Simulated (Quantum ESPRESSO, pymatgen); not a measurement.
# Lattice constants of Mo: measured and computed

Mo, cubic, space group Im3̄m (No. 229); a = 3.147 Å, as measured (doi:10.1021/cm0624116). The cell and the atoms were relaxed at zero pressure with six functionals in Quantum ESPRESSO.

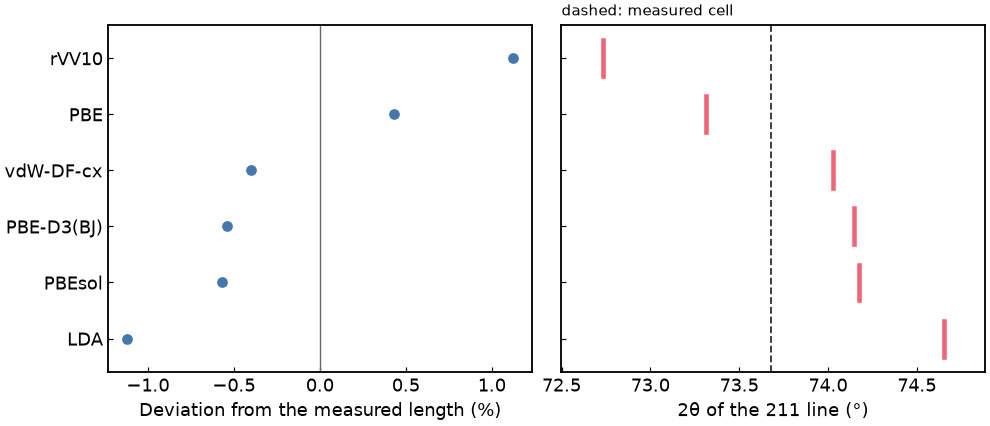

vdW-DF-cx and PBE come closest to the measured volume (−1.2 % and +1.3 %); LDA gives the smallest cell (−3.3 %) and rVV10 the largest (+3.4 %). LDA, PBEsol and PBE follow in their usual order: LDA binds most strongly, PBE least. The dispersion correction in PBE-D3(BJ) makes the cell's volume 2.9 % smaller than with PBE alone. In a powder pattern that matters: with Cu Kα₁ radiation (1.5406 Å) the (211) line stands at 73.68° for the measured cell and between 72.73° and 74.65° for the computed ones, a smaller cell giving the larger angle. The computed cells leave out thermal expansion and zero-point motion, which usually make a real cell slightly larger; the temperature of the measurement isn't recorded.

| functional | a (Å) | volume (%) |
| --- | --- | --- |
| measured | 3.147 |  |
| LDA | 3.112 | −3.3 |
| PBEsol | 3.129 | −1.7 |
| PBE-D3(BJ) | 3.130 | −1.6 |
| vdW-DF-cx | 3.134 | −1.2 |
| PBE | 3.160 | +1.3 |
| rVV10 | 3.182 | +3.4 |

Measured cost of the runs behind these results (Mo), on shared hosts:

| program | run | level | atoms | k-mesh | cutoff | hardware | wall time |
| --- | --- | --- | --- | --- | --- | --- | --- |
| pymatgen | X-ray powder pattern | – | – | – | – | 4 threads of Intel Xeon 6975P-C (Granite Rapids) | 1.7 s |
| Quantum ESPRESSO's pw.x | cell relaxation | PBE | 1 | 15×15×15 | 544.2 eV | 4 MPI ranks of Arm Neoverse V1 | 11 s |
| Quantum ESPRESSO's pw.x | cell relaxation | PBEsol | 1 | 15×15×15 | 544.2 eV | 4 MPI ranks of Arm Neoverse V1 | 12 s |
| Quantum ESPRESSO's pw.x | cell relaxation | LDA | 1 | 15×15×15 | 544.2 eV | 4 MPI ranks of Arm Neoverse V1 | 12 s |
| Quantum ESPRESSO's pw.x | cell relaxation | PBE-D3(BJ) | 1 | 15×15×15 | 544.2 eV | 4 MPI ranks of Arm Neoverse V1 | 12 s |
| Quantum ESPRESSO's pw.x | cell relaxation | vdW-DF-cx | 1 | 15×15×15 | 544.2 eV | 4 MPI ranks of Arm Neoverse V1 | 28 s |
| Quantum ESPRESSO's pw.x | cell relaxation | rVV10 | 1 | 15×15×15 | 544.2 eV | 4 MPI ranks of Arm Neoverse V1 | 15 s |

[This study's Quantum ESPRESSO runs used version 7.5.]
